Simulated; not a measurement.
## λ, α²F and ρ(T) of P2W (Cmc2_1)

Wanted: the electron–phonon coupling λ, α²F(ω) and the phonon-limited resistivity of P2W (Cmc2_1), on meshes from cheap to dear.

Main program and level: unnamed code; DFT LDA, scalar-relativistic, plane waves, PAW; PAW set soft_1.

The experiments to compare with:

For WP2 (single crystals grown by chemical vapour transport), “Large magnetoresistance in type-II Weyl semimetal WP2” (2017, arxiv:1708.08877) gives, by heat capacity: Sommerfeld coefficient γ (electronic term of C/T at low temperature (paper prints K^-1, C/T …) 1.5 ± 0.05 mJ/(mol K²).

This is a report of a sequence of runs, with most program output left out.

### 1. The starting structure

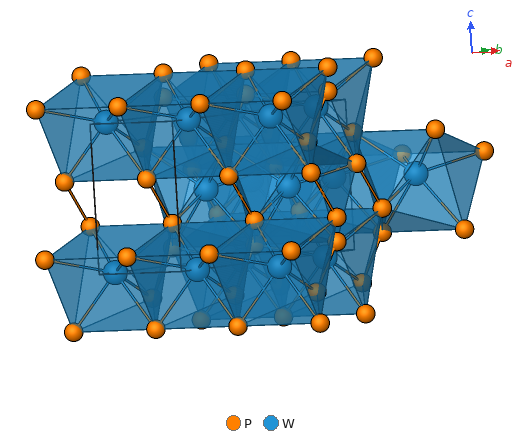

The starting structure, seen slightly off an axis (phosphorus orange, tungsten blue). 2×1×1 cells are drawn. This picture shows the conventional cell, with its axes. Some periodic images of atoms are drawn too.

### 2. Relaxing cell and atoms

The structure is brought to rest under this functional.

input.yaml reads:

```yaml
crystal:
  lattice:
    - [1.58245, -5.57995, 0.0]
    - [1.58245, 5.57995, 0.0]
    - [0.0, 0.0, 4.9732]
  atoms:
    - { symbol: P, position: [0.5701, 0.4299, 0.1167] }
    - { symbol: P, position: [0.4299, 0.5701, 0.6167] }
    - { symbol: P, position: [0.702, 0.298, 0.8003] }
    - { symbol: P, position: [0.298, 0.702, 0.3003] }
    - { symbol: W, position: [0.90686, 0.09314, 0.0] }
    - { symbol: W, position: [0.09314, 0.90686, 0.5] }
kpoints:
  mp_grid: { grid: [8, 8, 6] }
hamiltonian:
  xc: lda
  pseudopotentials: { kind: paw, paw: { folder: soft_1 }, xc_functional: pbe }
scf:
  occupations: { method: gaussian, width: 0.1 }
output:
  forces: true
  stress: true
  eigenvalues: true
relax:
  adjacent_minimum: "off"
  f_tol: 0.005
  max_steps: 80
  cell: { stress_tol: 0.05 }
```

Run with:

```console
$ dft run input.yaml --threads 8 --pin off --max-ram 20480MiB --backend cpu --events-out ev --progress --plain --runs-dir out
```

Run time: 15 s. Hardware: 8 threads of Arm Neoverse V2, shared host; peak memory 0.55 GiB.

The steps of the relaxation:

| step | energy less that of the first step (eV) | largest force component (eV/Å) | pressure (GPa) | volume (Å³) |
| --- | --- | --- | --- | --- |
| 1 | 0.0000 | 0.1845 | -5.22 | 87.83 |
| 2 | -0.0256 | 0.1250 | 2.83 | 84.44 |
| 3 | -0.0387 | 0.0255 | -0.08 | 85.69 |
| 4 | -0.0388 | 0.0099 | -0.05 | 85.65 |
| 5 | -0.0388 | 0.0058 | -0.01 | 85.64 |
| 6 | -0.0388 | 0.0022 | 0.01 | 85.64 |
| 7* | -0.0383 | 0.0022 | 0.00 | 85.64 |

Relaxation steps marked * repeat the geometry before them on a plane-wave basis chosen anew for their cell, so energy and pressure can jump there.

The run keeps the 4 symmetry operations that it works with, so distortions that break them were not tested.

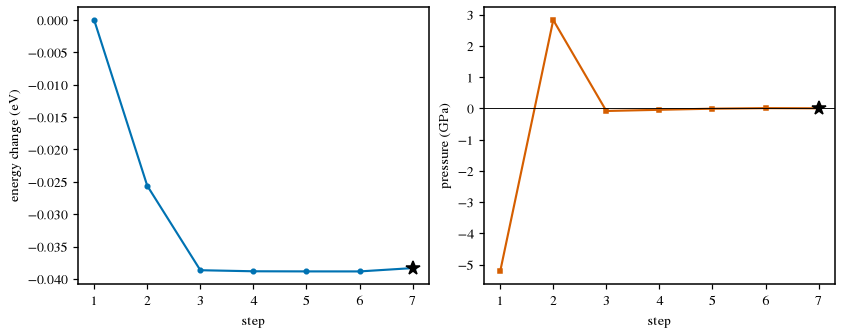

Energy and pressure along the relaxation. Stars mark steps on a basis chosen anew.

| conventional cell, symmetrised | before | after | change |
| --- | --- | --- | --- |
| a (Å) | 3.165 | 3.136 | -0.9 % |
| b (Å) | 11.160 | 11.075 | -0.8 % |
| c (Å) | 4.973 | 4.931 | -0.9 % |
| volume (Å³/atom) | 14.64 | 14.27 | -2.5 % |

The atoms that moved most (Å, as changes of fractional coordinates times the final cell):

| atom | dx | dy | dz | length |
| --- | --- | --- | --- | --- |
| P4 | 0.000 | 0.010 | -0.005 | 0.011 |
| P3 | 0.000 | -0.010 | -0.005 | 0.011 |

Numbers from this step:

```
pressure          : 0.002204 GPa
volume per atom   : 14.27 Å³/atom
metallic on mesh  : yes
gap on the k-mesh : 0 eV
```

The largest force is now 0.0022 eV/Å and the largest stress component 0.0049 GPa.

### 3. Relaxing tightly for phonons

Phonons are second derivatives about the minimum, so the remaining forces must be small: the thresholds are tightened.

input.yaml reads:

```yaml
crystal:
  lattice:
    - [1.5682164105, -5.5374763598, 0.0]
    - [1.5682164105, 5.5374763598, 0.0]
    - [0.0, 0.0, 4.930751068]
  atoms:
    - { symbol: P, position: [0.5700200945, 0.4299799055, 0.1175180757] }
    - { symbol: P, position: [0.4299799055, 0.5700200945, 0.6175180757] }
    - { symbol: P, position: [0.7028708205, 0.2971291795, 0.7993568969] }
    - { symbol: P, position: [0.2971291795, 0.7028708205, 0.2993568969] }
    - { symbol: W, position: [0.906850084, 0.093149916, 0.0001250274] }
    - { symbol: W, position: [0.093149916, 0.906850084, 0.5001250274] }
kpoints:
  mp_grid: { grid: [10, 10, 6] }
hamiltonian:
  xc: lda
  pseudopotentials: { kind: paw, paw: { folder: soft_1 }, xc_functional: pbe }
scf:
  occupations: { method: methfessel_paxton, width: 0.2 }
output:
  forces: true
  stress: true
  eigenvalues: true
relax:
  adjacent_minimum: "off"
  f_tol: 0.001
  max_steps: 60
  cell: { stress_tol: 0.01 }
```

Elapsed: 19 s, on 8 threads; peak memory 0.62 GiB; 2.4 min of CPU time.

Little changed from the start: no atom moved by 0.005 Å and no cell edge by 0.1 %.

This step gave:

```
pressure : -0.002477 GPa
```

The largest force is now 2.7e-4 eV/Å and the largest stress component 0.0038 GPa, small enough for phonons.

### 4. Phonons by linear response: q 2×2×2, k 6×6×4

Before any scattering is computed, the phonons show whether the structure is a minimum.

input.yaml reads:

```yaml
crystal:
  lattice:
    - [1.5671292608, -5.5411467147, 0.0]
    - [1.5671292608, 5.5411467147, 0.0]
    - [0.0, 0.0, 4.9296446873]
  atoms:
    - { symbol: P, position: [0.5700296119, 0.4299703881, 0.1175147003] }
    - { symbol: P, position: [0.4299703881, 0.5700296119, 0.6175147003] }
    - { symbol: P, position: [0.7029209381, 0.2970790619, 0.7993660907] }
    - { symbol: P, position: [0.2970790619, 0.7029209381, 0.2993660907] }
    - { symbol: W, position: [0.9067215254, 0.0932784746, 0.0001192089] }
    - { symbol: W, position: [0.0932784746, 0.9067215254, 0.5001192089] }
kpoints:
  mp_grid: { grid: [6, 6, 4] }
hamiltonian:
  xc: lda
  pseudopotentials: { kind: paw, paw: { folder: soft_1 }, xc_functional: pbe }
scf:
  occupations: { method: methfessel_paxton, width: 0.2 }
output:
  eigenvalues: true
phonons:
  method: dfpt
  qmesh: [2, 2, 2]
  temperatures: { t_max: 1000, t_step: 50 }
  qpath:
    path:
      - [[0.0, 0.0, 0.0], [-0.5, 0.5, 0.0], [-0.26999633, 0.73000367, 0.0]]
      - [[0.26999633, 0.26999633, 0.0], [0.0, 0.0, 0.0], [0.0, 0.0, 0.5], [0.26999633, 0.26999633, 0.5]]
      - [[-0.26999633, 0.73000367, 0.5], [-0.5, 0.5, 0.5], [-0.5, 0.5, 0.0]]
      - [[0.0, 0.0, 0.0], [0.0, 0.5, 0.0], [0.0, 0.5, 0.5], [0.0, 0.0, 0.5], [-0.5, 0.5, 0.5]]
    npoints: 10
```

Wall time 1.9 min (8 threads); peak memory 0.93 GiB.

This step gave:

* zero-point energy: 0.3268 eV/cell
* share of modes beyond 3i cm⁻¹ on the dense interpolated mesh: 0
* highest frequency: 549 cm⁻¹
* Debye temperature (second moment): 591 K

Solved on the 2×2×2 mesh alone; all other wavevectors are interpolated. Phonon branches along the path, in cm⁻¹:

| point | branch 1 | branch 2 | branch 3 | branch 4 | branch 15 | branch 16 | branch 17 | branch 18 |
| --- | --- | --- | --- | --- | --- | --- | --- | --- |
| Γ | 0 | 0 | 0 | 164 | 398 | 451 | 511 | 541 |
| Y | 92 | 106 | 131 | 138 | 421 | 427 | 518 | 538 |
| C0 | 152 | 160 | 166 | 178 | 397 | 417 | 495 | 525 |
| jump to Σ0 | 152 | 160 | 166 | 178 | 397 | 417 | 495 | 525 |
| Γ | 0 | 0 | 0 | 164 | 398 | 451 | 511 | 541 |
| Z | 121 | 121 | 127 | 127 | 426 | 426 | 547 | 547 |
| A0 | 144 | 144 | 168 | 168 | 408 | 408 | 514 | 514 |
| jump to E0 | 144 | 144 | 168 | 168 | 408 | 408 | 514 | 514 |
| T | 130 | 130 | 132 | 132 | 422 | 422 | 542 | 542 |
| Y | 92 | 106 | 131 | 138 | 421 | 427 | 518 | 538 |
| jump to Γ | 0 | 0 | 0 | 164 | 398 | 451 | 511 | 541 |
| S | 155 | 157 | 171 | 180 | 401 | 415 | 494 | 526 |
| R | 141 | 141 | 166 | 166 | 409 | 409 | 514 | 514 |
| Z | 121 | 121 | 127 | 127 | 426 | 426 | 547 | 547 |
| T | 130 | 130 | 132 | 132 | 422 | 422 | 542 | 542 |

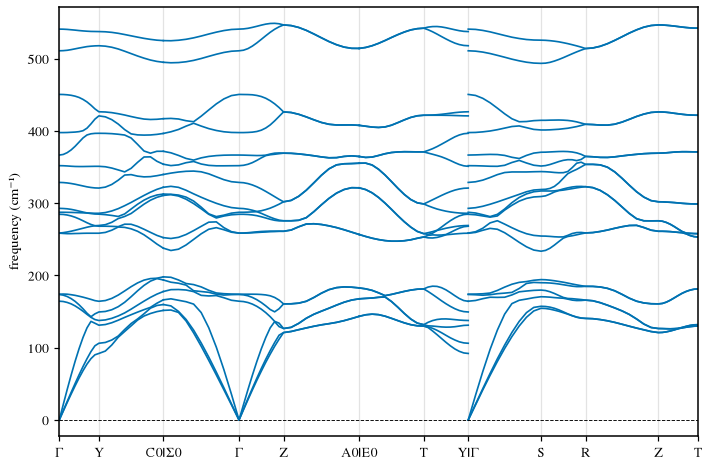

Phonon branches along the path.

Among the solved wavevectors the lowest mode, translations apart, is 92.1 cm⁻¹, so these are real on this k mesh.

### 5. Resistivity: q 2×2×2, k 6×6×4, scattering 8×8×8

The cheapest meshes give a first estimate and the cost of a run.

input.yaml, as its differences from that of step 4:

```diff
@@ -32 +32,6 @@
     npoints: 10
+  electrical_resistivity:
+    mesh: [8, 8, 8]
+    temperatures: [20.0, 50.0, 80.0, 100.0, 150.0, 200.0, 273.0, 300.0, 400.0, 500.0, 600.0, 800.0]
+  superconductivity: { mesh: [8, 8, 8], eliashberg_equations: false }
+  electron_occupations: "off"
```

Elapsed: 2.7 min, on 8 threads; peak memory 1.4 GiB.

Numbers from this step:

- resistivity at 300 K: 38.72 μΩ cm, mean of the axes
- electron-phonon coupling constant: 0.1873
- density of states at the Fermi level: 0.5449 states/eV a spin and cell
- logarithmic mean frequency weighted by the coupling: 25.81 meV
- transport coupling constant λ_tr: 0.1888, 0.1823, 0.1662 (xx, yy, zz)
- Drude plasma energy: 2.107, 1.948, 2.701 eV (xx, yy, zz)
- resistivity times mean free path: 44.09, 79.39, 29.08 × 10⁻¹⁶ Ω m² (xx, yy, zz)
- second-moment phonon energy ħω₂: 32.02 meV

The Eliashberg function α²F has structure finer than the step of the table below, so its rows give means over 2.5 meV, whole bins alone (the curve runs from 0.266 to 67.8 meV). Peaks (meV: height): α²F 21.54: 0.173, 35.36: 0.0867, 42.27: 0.408, 43.87: 0.168, 49.72: 0.117, 51.31: 0.105; α²F tr 20.47: 0.139, 42.27: 0.565, 43.87: 0.200, 49.72: 0.110, 51.31: 0.120.

The Eliashberg function α²F by phonon energy; means over each step:

| phonon energy (meV) | α²F | α²F tr |
| --- | --- | --- |
| 2.5 | 2.2e-5 | 0 |
| 5.0 | 4.9e-4 | 2.1e-4 |
| 7.5 | 0.00313 | 0.00144 |
| 10.0 | 0.00972 | 0.00523 |
| 12.5 | 0.0234 | 0.0150 |
| 15.0 | 0.0331 | 0.0290 |
| 17.5 | 0.0638 | 0.0591 |
| 20.0 | 0.138 | 0.101 |
| 22.5 | 0.104 | 0.0918 |
| 25.0 | 0.00839 | 0.0158 |
| 27.5 | 1.1e-4 | 2.1e-4 |
| 30.0 | 0.0214 | 0.0385 |
| 32.5 | 0.0500 | 0.0547 |
| 35.0 | 0.0601 | 0.0383 |
| 37.5 | 0.0362 | 0.0489 |
| 40.0 | 0.0527 | 0.0562 |
| 42.5 | 0.162 | 0.204 |
| 45.0 | 0.104 | 0.141 |
| 47.5 | 0.0340 | 0.0344 |
| 50.0 | 0.0632 | 0.0679 |
| 52.5 | 0.0485 | 0.0396 |
| 55.0 | 0.00678 | 0.00373 |
| 57.5 | 0 | 0 |
| 60.0 | 0.00220 | 0.00368 |
| 62.5 | 0.0308 | 0.0449 |
| 65.0 | 0.0226 | 0.0244 |

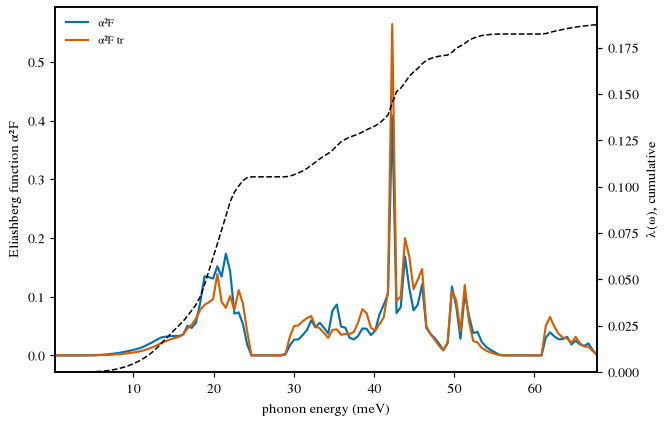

Eliashberg function α²F, plotted against phonon energy. The dashed line is the running λ.

By its own test the run is not converged in the mesh. λ = 0.187 and 38.7 μΩ cm at 300 K. The run's own test puts 54 % between its two finest meshes on the component of the resistivity at 300 K that moves most, so it is not converged. By the run's own test λ moves by 34 % between its two finest scattering meshes.

### 6. Electron–phonon run: q 2×2×2, k 8×8×4, scattering 12×12×8

The next rung changes the k mesh of the density and its response; the scattering mesh, which samples the Fermi surface.

input.yaml, as its differences from that of step 5:

```diff
@@ -13,3 +13,3 @@
 kpoints:
-  mp_grid: { grid: [6, 6, 4] }
+  mp_grid: { grid: [8, 8, 4] }
 hamiltonian:
@@ -33,5 +33,4 @@
   electrical_resistivity:
-    mesh: [8, 8, 8]
+    mesh: [12, 12, 8]
     temperatures: [20.0, 50.0, 80.0, 100.0, 150.0, 200.0, 273.0, 300.0, 400.0, 500.0, 600.0, 800.0]
-  superconductivity: { mesh: [8, 8, 8], eliashberg_equations: false }
-  electron_occupations: "off"
+  superconductivity: { mesh: [12, 12, 8] }
```

It took 4.2 min on 8 threads; peak memory 1.5 GiB; 32 min of CPU time.

This step gave:

| Quantity | Value |
| --- | --- |
| zero-point energy | 0.3280 eV/cell |
| highest frequency | 550.4 cm⁻¹ |
| Debye temperature (second moment) | 593 K |
| resistivity at 300 K | 38.17 μΩ cm, mean of the axes |
| electron-phonon coupling constant | 0.1783 |
| density of states at the Fermi level | 0.5603 states/eV a spin and cell |
| logarithmic mean frequency weighted by the coupling | 26.73 meV |
| transport coupling constant λ_tr | 0.1903, 0.1787, 0.1659 (xx, yy, zz) |
| Drude plasma energy | 2.326, 1.86, 2.674 eV (xx, yy, zz) |
| resistivity times mean free path | 38.17, 76.92, 29.18 × 10⁻¹⁶ Ω m² (xx, yy, zz) |
| second-moment phonon energy ħω₂ | 33.28 meV |

The Eliashberg function α²F has structure finer than the step of the table below, so its rows give means over 5 meV, whole bins alone (the curve runs from 0.267 to 68.0 meV). Peaks (meV: height): α²F 22.1: 0.142, 42.9: 0.427, 44.5: 0.178, 49.8: 0.112, 52.0: 0.103; α²F tr 20.5: 0.122, 42.9: 0.526, 44.5: 0.224, 49.8: 0.108, 62.1: 0.0729.

Eliashberg function α²F against phonon energy; means over each step:

| phonon energy (meV) | α²F | α²F tr |
| --- | --- | --- |
| 5 | 0.00109 | 5.7e-4 |
| 10 | 0.00963 | 0.00594 |
| 15 | 0.0336 | 0.0298 |
| 20 | 0.0977 | 0.0826 |
| 25 | 0.0234 | 0.0324 |
| 30 | 0.0231 | 0.0350 |
| 35 | 0.0501 | 0.0412 |
| 40 | 0.0663 | 0.0736 |
| 45 | 0.131 | 0.163 |
| 50 | 0.0548 | 0.0576 |
| 55 | 0.0133 | 0.00849 |
| 60 | 0.00926 | 0.0144 |
| 65 | 0.0241 | 0.0264 |

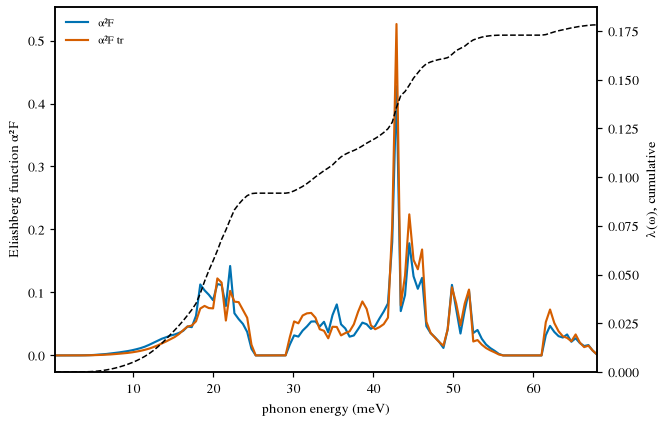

Eliashberg function α²F, plotted against phonon energy. The dashed line is the running λ.

By its own test the run is not converged in the mesh. λ = 0.178 and 38.2 μΩ cm at 300 K, against 0.187 and 38.7 in the run with q 2×2×2, k 6×6×4, scattering 8×8×8 (-4.8 % and -1.4 %). The run's own test puts 30 % between its two finest meshes on the component of the resistivity at 300 K that moves most, more than that change. By the run's own test λ moves by 8 % between its two finest scattering meshes.

### 7. Coupling and resistivity: scattering mesh 20×20×12

The next rung changes the scattering mesh, which samples the Fermi surface.

input.yaml, as its differences from that of step 6:

```diff
@@ -33,4 +33,4 @@
   electrical_resistivity:
-    mesh: [12, 12, 8]
+    mesh: [20, 20, 12]
     temperatures: [20.0, 50.0, 80.0, 100.0, 150.0, 200.0, 273.0, 300.0, 400.0, 500.0, 600.0, 800.0]
-  superconductivity: { mesh: [12, 12, 8] }
+  superconductivity: { mesh: [20, 20, 12] }
```

The job ended after 5.4 min (8 threads; peak memory 3.1 GiB; 41 min of CPU time).

This step gave:

```
resistivity at 300 K                                : 35.17 μΩ cm, mean of the axes
electron-phonon coupling constant                   : 0.1738
density of states at the Fermi level                : 0.5429 states/eV a spin and cell
logarithmic mean frequency weighted by the coupling : 26.79 meV
transport coupling constant λ_tr                    : 0.1802, 0.1765, 0.1611 (xx, yy, zz)
Drude plasma energy                                 : 2.375, 1.979, 2.613 eV (xx, yy, zz)
resistivity times mean free path                    : 37.86, 75.71, 30.08 × 10⁻¹⁶ Ω m² (xx, yy, zz)
second-moment phonon energy ħω₂                     : 33.37 meV
```

By its own test the run is not converged in the mesh. λ = 0.174 and 35.2 μΩ cm at 300 K, against 0.178 and 38.2 in the run with q 2×2×2, k 8×8×4, scattering 12×12×8 (-2.5 % and -7.9 %). The run's own test puts 11 % between its two finest meshes on the component of the resistivity at 300 K that moves most, more than that change.

[end of part 1 of 2]

[Logs are printed without paths, hosts, clocks, repeated set-up lines and the standing remarks that a program may print on its own settings, such as how far it seeks lower states.]

[Hosts, paths, dates, database ids (printed as entryN), source tags and the programs' standing remarks are cut or masked in the printed files.]
